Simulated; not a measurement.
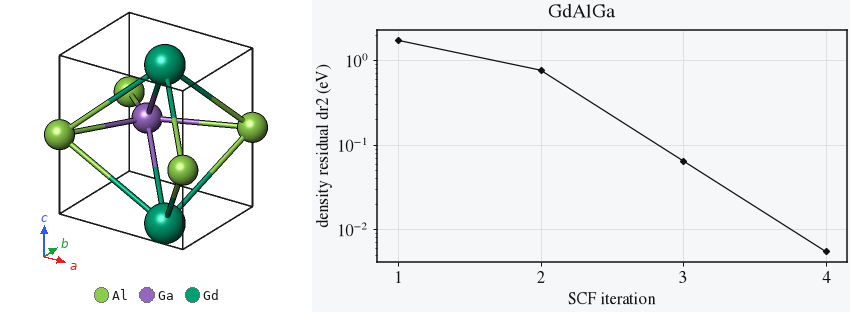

Beside the plot: the structure in its conventional cell.

The plot shows the SCF iterations of a calculation: density residual dr2.

- system: GdAlGa (P-6m2, 3 atoms in the cell)
- method: unnamed code, DFT LDA+U, scalar-relativistic, plane waves, PAW; cutoff 420 eV, 8×8×8 k-mesh, Gaussian smearing of 0.05 eV, non-collinear spins, U = 7 eV on Gd f

**How did this run end?**

It did not finish: the time limit cut it off after 4 iterations. The residual is still falling at the last step (down to 5 × 10⁻³). From the first spectrum the program read the system as a metal and chose the Kerker preconditioner.

**What is the residual at the start and at the end?**

It starts near 1.7 and ends near 5 × 10⁻³ eV.

Run time: the LDA+U single point behind this (3 atoms in its input) was stopped at its time limit after 86 s of wall time on 4 threads of Arm Neoverse V1, with a peak memory of 3.6 GiB. The host was shared, so the time is rough. The program was a development build.
